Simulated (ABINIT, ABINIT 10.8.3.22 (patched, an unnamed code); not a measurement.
# A GW run on BaO (Fm-3m) in ABINIT, with inputs changed

Aim: change inputs of a GW run on BaO (Fm-3m) and see what moves.

Method: LDA and many-body steps on it, plane waves, in ABINIT 10.8.3.22 (patched build).

The database entry behind the starting cell differs from later determinations by our own check (about 0.7 % short), so it need not match the best structure at ambient conditions.

### Step 1. The structure

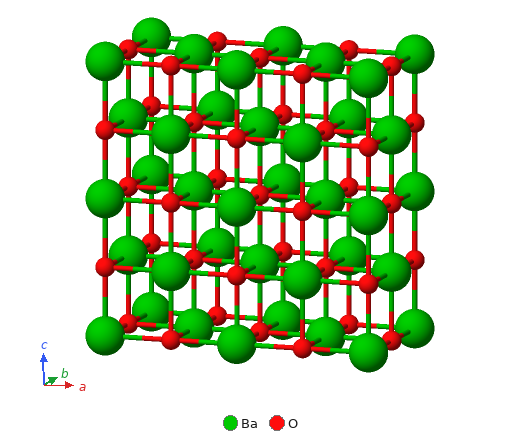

The cell as given, slightly off an axis (barium green, oxygen red). 2×1×2 cells are drawn. This picture shows the conventional cell, with its axes. Some periodic images of atoms are drawn too.

Coordinates:

```cif
data_structure
_symmetry_space_group_name_H-M 'Fm-3m'
_symmetry_Int_Tables_number 225
_cell_length_a 5.5000
_cell_length_b 5.5000
_cell_length_c 5.5000
_cell_angle_alpha 90.000
_cell_angle_beta 90.000
_cell_angle_gamma 90.000
_cell_volume 166.38
loop_
_atom_site_label
_atom_site_type_symbol
_atom_site_symmetry_multiplicity
_atom_site_Wyckoff_symbol
_atom_site_fract_x
_atom_site_fract_y
_atom_site_fract_z
_atom_site_occupancy
Ba1 Ba 4 a 0.00000 0.00000 0.00000 1
O1 O 4 b 0.50000 0.00000 0.00000 1
```

The cell and positions come from the Crystallography Open Database and are kept as given unless a step says otherwise. Spin-orbit coupling is left out unless a step names it.

### Step 2. Screening, 4×4×4 mesh, 46 bands, screening to 114.3 eV

This step: ABINIT 10.8.3.22 (patched build); RPA screening on LDA, plane waves, norm-conserving pseudopotentials.

The RPA dielectric matrix is built and inverted for each q.

The input, run.abi:

```
acell 3*1.0 Angstrom
rprim 
  -0.000000000000 2.750000000000 2.750000000000
  2.750000000000 -0.000000000000 2.750000000000
  2.750000000000 2.750000000000 -0.000000000000
ntypat 2
znucl 56 8
natom 2
typat 1 2
xred 
  0.000000000000 0.000000000000 0.000000000000
  0.500000000000 0.500000000000 0.500000000000
pp_dirpath "pseudos"
pseudos "Ba.upf, O.upf"
ecut 36
ngkpt 4 4 4
nshiftk 1
shiftk 0 0 0
kptopt 1
chksymbreak 0
istwfk *1
occopt 1
irdwfk 1
optdriver 3
nband 46
ecuteps 4.2
inclvkb 2
awtr 1
symchi 1
indata_prefix "in"
outdata_prefix "out"
tmpdata_prefix "tmp"
```

Command:

```console
> abinit run.abi > log
```

The program printed:

```text
.Version 10.8.3.22 of ABINIT. v10.8.2 released Aug 2026.

 Symmetries : space group Fm -3 m (#225); Bravais cF (face-center cubic)
[... echo of the input left out ...]
== DATASET  1 ==================================================================
-   mpi_nproc: 1, omp_nthreads: -1 (-1 if OMP is not activated)

--- !DatasetInfo
iteration_state: {dtset: 1, }
dimensions: {natom: 2, nkpt: 8, mband: 46, nsppol: 1, nspinor: 1, nspden: 1, mpw: 2914, }
cutoff_energies: {ecut:  36.0, pawecutdg:  -1.0, }
electrons: {nelect:   1.60000000E+01, charge:   0.00000000E+00, occopt:   1.00000000E+00, tsmear:   1.00000000E-02, }

 SCREENING: Calculation of the susceptibility and dielectric matrices

 Based on a program developped by R.W. Godby, V. Olevano, G. Onida, and L. Reining.
 Incorporated in ABINIT by V. Olevano, G.-M. Rignanese, and M. Torrent.
.Using double precision arithmetic ; gwpc =  8

[... cell and pseudopotentials left out ...]
--------------------------------------------------------------------------------

 ==== K-mesh for the wavefunctions ====
 Number of points in the irreducible wedge :     8
[... list of points left out ...]
 Together with 48 symmetry operations and time-reversal symmetry
 yields    64 points in the full Brillouin Zone.

 ==== Q-mesh for the screening function ====
 Number of points in the irreducible wedge :     8
[... list of points left out ...]
 Together with 48 symmetry operations and time-reversal symmetry
 yields    64 points in the full Brillouin Zone.

 setmesh: FFT mesh size selected  =    27x   27x   27
          total number of points  =        19683

 vcoul_init : cutoff-mode = AUXILIARY_FUNCTION
 q-points for optical limit:   1
     1)      0.000010    0.000020    0.000030

- screening: taking advantage of time-reversal symmetry
- Maximum band index for partially occupied states nbvw = 8
- Remaining bands to be divided among processors   nbcw = 38
- Number of bands treated by each node ~38

 Number of electrons calculated from density =   16.0000; Expected =   16.0000
 average of density, n =  0.057003
 r_s =    1.6119
 omega_plasma =   23.0305 [eV]

 calculating chi0 at frequencies [eV] :
  1    0.000000E+00    0.000000E+00
  2    0.000000E+00    2.303049E+01

--------------------------------------------------------------------------------
  q-point number  1        q = ( 0.000000, 0.000000, 0.000000) [r.l.u.]
--------------------------------------------------------------------------------
[... chi0 elements left out ...]
 For q-point:  0.000010 0.000020 0.000030
  dielectric constant =   4.3463
  dielectric constant without local fields =   4.8213

  Average fulfillment of the sum rule on Im[epsilon] for q-point    1 :     60.02  [%]
[... wings left out ...]
  q-point number  2        q = ( 0.250000, 0.000000, 0.000000) [r.l.u.]
--------------------------------------------------------------------------------
[... chi0 elements left out ...]
  Average fulfillment of the sum rule on Im[epsilon] for q-point    2 :     80.40  [%]

 [... 6 further q-points ...]
```

Elapsed: 18 s, on 1 MPI rank of Arm Neoverse V1, shared host; peak memory 0.2 GiB.

Numbers from this step:

```
ε∞ with local fields, on this mesh, along the program's q direction : 4.346
the same without local fields                                       : 4.821
plasma frequency                                                    : 23.03 eV
plane waves in the screening matrix                                 : 113
```

Local fields lower ε∞ by 10 %. On a Γ-centred mesh this coarse the value itself is usually too large, while a short band sum pulls it down.

### Step 3. Base

The self-energy is evaluated for the states that the input lists, and the levels follow from it, in one-shot runs by the linearised quasiparticle equation.

This step: G0W0 on LDA, plane waves, norm-conserving pseudopotentials.

run.abi: that of step 2 with these lines changed.

```diff
@@ -23,8 +23,17 @@
 irdwfk 1
-optdriver 3
+optdriver 4
 nband 46
+gwcalctyp 0
+ecutsigx 36
+symsigma 1
+nkptgw 2
+kptgw 
+  0.5000000000 0.5000000000 0.0000000000
+  0.0000000000 0.0000000000 0.0000000000
+bdgw 
+  6 10
+  6 12
 ecuteps 4.2
-inclvkb 2
-awtr 1
-symchi 1
+irdscr 1
+ppmodel 1
 indata_prefix "in"
```

Command:

```console
> abinit run.abi > log
```

The program printed:

```text
.Version 10.8.3.22 of ABINIT. v10.8.2 released Aug 2026.

 Symmetries : space group Fm -3 m (#225); Bravais cF (face-center cubic)
[... echo of the input left out ...]
== DATASET  1 ==================================================================
-   mpi_nproc: 1, omp_nthreads: -1 (-1 if OMP is not activated)

--- !DatasetInfo
iteration_state: {dtset: 1, }
dimensions: {natom: 2, nkpt: 8, mband: 46, nsppol: 1, nspinor: 1, nspden: 1, mpw: 2914, }
cutoff_energies: {ecut:  36.0, pawecutdg:  -1.0, }
electrons: {nelect:   1.60000000E+01, charge:   0.00000000E+00, occopt:   1.00000000E+00, tsmear:   1.00000000E-02, }

 SIGMA: Calculation of the GW corrections

 Based on a program developped by R.W. Godby, V. Olevano, G. Onida, and L. Reining.
 Incorporated in ABINIT by V. Olevano, G.-M. Rignanese, and M. Torrent.
.Using double precision arithmetic ; gwpc =  8

[... cell and pseudopotentials left out ...]
--------------------------------------------------------------------------------

 ==== K-mesh for the wavefunctions ====
 Number of points in the irreducible wedge :     8
[... list of points left out ...]
 Together with 48 symmetry operations and time-reversal symmetry
 yields    64 points in the full Brillouin Zone.

 ==== Q-mesh for screening function ====
 Number of points in the irreducible wedge :     8
[... list of points left out ...]
 Together with 48 symmetry operations and time-reversal symmetry
 yields    64 points in the full Brillouin Zone.

 vcoul_init : cutoff-mode = AUXILIARY_FUNCTION
 q-points for optical limit:   1
     1)      0.000010    0.000020    0.000030
 setmesh: FFT mesh size selected  =    40x   40x   40
          total number of points  =        64000

 Number of electrons calculated from density =   16.0000; Expected =   16.0000
 average of density, n =  0.057003
 r_s =    1.6119
 omega_plasma =   23.0305 [eV]

 === KS Band Gaps ===
  >>>> For spin  1
   Minimum direct gap =   1.8012 [eV], located at k-point      :   0.5000  0.5000  0.0000
   Fundamental gap    =   1.8012 [eV], Top of valence bands at :   0.5000  0.5000  0.0000
                                       Bottom of conduction at :   0.5000  0.5000  0.0000
 SIGMA fundamental parameters:
 PLASMON POLE MODEL  1
 number of plane-waves for SigmaX                 2891
 number of plane-waves for SigmaC and W            113
 number of plane-waves for wavefunctions          2891
 number of bands                                    46
 number of independent spin polarizations            1
 number of spinorial components                      1
 number of k-points in IBZ                           8
 number of q-points in IBZ                           8
 number of symmetry operations                      48
 number of k-points in BZ                           64
 number of q-points in BZ                           64
 number of frequencies for dSigma/dE                 9
 frequency step for dSigma/dE [eV]                0.25
 number of omega for Sigma on real axis              0
 max omega for Sigma on real axis  [eV]           0.00
 zcut for avoiding poles [eV]                     0.10

 EPSILON^-1 parameters (SCR file):
 dimension of the eps^-1 matrix on file            113
 dimension of the eps^-1 matrix used               113
 number of plane-waves for wavefunctions          2891
 number of bands                                    46
 number of q-points in IBZ                           8
 number of frequencies                               2
 number of real frequencies                          1
 number of imag frequencies                          1

 matrix elements of self-energy operator (all in [eV])

 Perturbative Calculation

--- !SelfEnergy_ee
iteration_state: {dtset: 1, }
kpoint     : [   0.500,    0.500,    0.000, ]
spin       : 1
KS_gap     :    1.801
QP_gap     :    3.093
Delta_QP_KS:    1.292
data: !SigmaeeData |
     Band     E0 <VxcDFT>   SigX SigC(E0)      Z dSigC/dE  Sig(E)    E-E0       E
        6   5.226 -18.429 -23.463   4.606   0.770  -0.298 -18.759  -0.329   4.897
        7   5.226 -18.429 -23.463   4.606   0.770  -0.298 -18.759  -0.329   4.897
        8   5.446 -18.417 -23.293   4.442   0.775  -0.290 -18.753  -0.336   5.110
        9   7.248  -9.085  -4.483  -3.472   0.847  -0.181  -8.128   0.956   8.204
       10  11.511 -11.877  -6.696  -3.636   0.837  -0.195 -10.585   1.293  12.804

--- !SelfEnergy_ee
iteration_state: {dtset: 1, }
kpoint     : [   0.000,    0.000,    0.000, ]
spin       : 1
KS_gap     :    3.878
QP_gap     :    5.199
Delta_QP_KS:    1.322
data: !SigmaeeData |
     Band     E0 <VxcDFT>   SigX SigC(E0)      Z dSigC/dE  Sig(E)    E-E0       E
        6   4.993 -18.277 -23.455   4.728   0.768  -0.302 -18.623  -0.346   4.647
[...]
10  10.087 -10.115  -4.929  -3.749   0.842  -0.188  -8.904   1.210  11.297
       11  10.087 -10.115  -4.929  -3.749   0.842  -0.188  -8.904   1.210  11.297
       12  10.087 -10.115  -4.929  -3.749   0.842  -0.188  -8.904   1.210  11.297

== END DATASET(S) ==============================================================
================================================================================

 -outvars: echo values of variables after computation  --------
           etotal      0.0000000000E+00
            nband          46
             nkpt           8
          spgroup         225
 [... the other variables as echoed above ...]

 Calculation completed.
```

It took 7.3 s on 1 MPI rank; peak memory 0.21 GiB.

Numbers from this step:

* G0W0 gap on the points computed: 3.094 eV
* starting gap on the mesh: 1.801 eV
* k of the valence top: 0.5, 0.5, 0
* k of the conduction bottom: 0.5, 0.5, 0
* Z at the valence top: 0.775
* Z at the conduction bottom: 0.847
* least direct G0W0 gap on the computed points: 3.094 eV

The gap on the mesh goes from 1.80 eV to 3.09 eV, a correction of +1.29 eV.

(Part 1 of 2 ends here.)

[Paths, hosts, dates, memory and timing lines, banners, echoed tables and standing remarks are left out of the program output.]

[Logs are printed without paths, hosts, clocks, repeated set-up lines and the standing remarks that a program may print on its own settings, such as how far it seeks lower states.]

[Runs of the session that timed out or met a known fault of the program may be left out.]

[Hosts, paths, dates, database ids (printed as entryN), source tags and the programs' standing remarks are cut or masked in the printed files.]

[G0W0 gaps are taken among the corrected bands and points alone; a level outside them can change the order at an edge.]

[Where the unnamed code stands beside ABINIT at settings called matched, ABINIT's density can come from a denser mesh and the files from another edition; pairs whose starting gaps differed by over 0.03 eV were left out, so agreement reads better than it is.]
